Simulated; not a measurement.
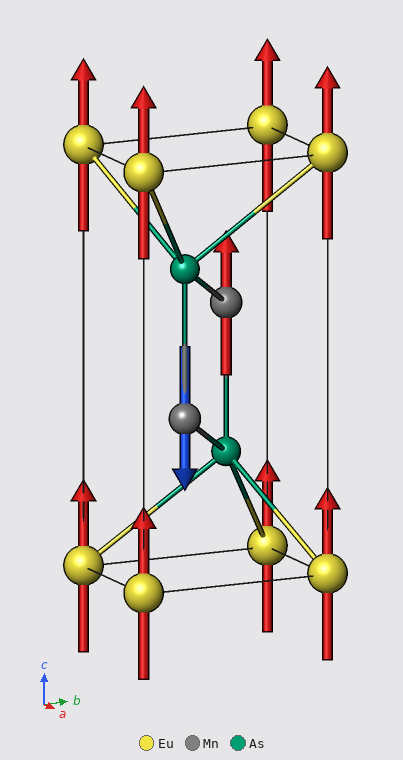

Ball-and-stick model, viewed slightly off an axis. The simulation cell is drawn as a box. Arrows are the site magnetic moments above 0.25 μB (those induced on non-metal atoms are left out); longer means larger, and red and blue are up and down (without spin-orbit coupling the axis itself is arbitrary).

This is the state reached for EuMn2As2. Setup: DFT r2SCAN, scalar-relativistic, plane waves, PAW; a basis cut at 500 eV, Brillouin-zone sampling on an 8×8×4 mesh, Gaussian smearing of 0.05 eV, collinear spins.

**How are the moments ordered?**

Ferrimagnetic (within this cell). Site moments: 1 Eu +6.8 μB, 1 Mn +4.1 μB and 1 Mn −4.1 μB. The net spin moment of the whole cell is 7.0 μB.

Provenance: a structure as deposited in the Crystallography Open Database. It was relaxed at fixed volume with the program, DFT r2SCAN, scalar-relativistic, plane waves, PAW.

A run of the r2SCAN fixed-volume relaxation behind this (5 atoms in its input) took 2.9 min of wall time on 4 threads of Arm Neoverse V2, with a peak memory of 1 GiB. The host was shared, and the program was a development build.
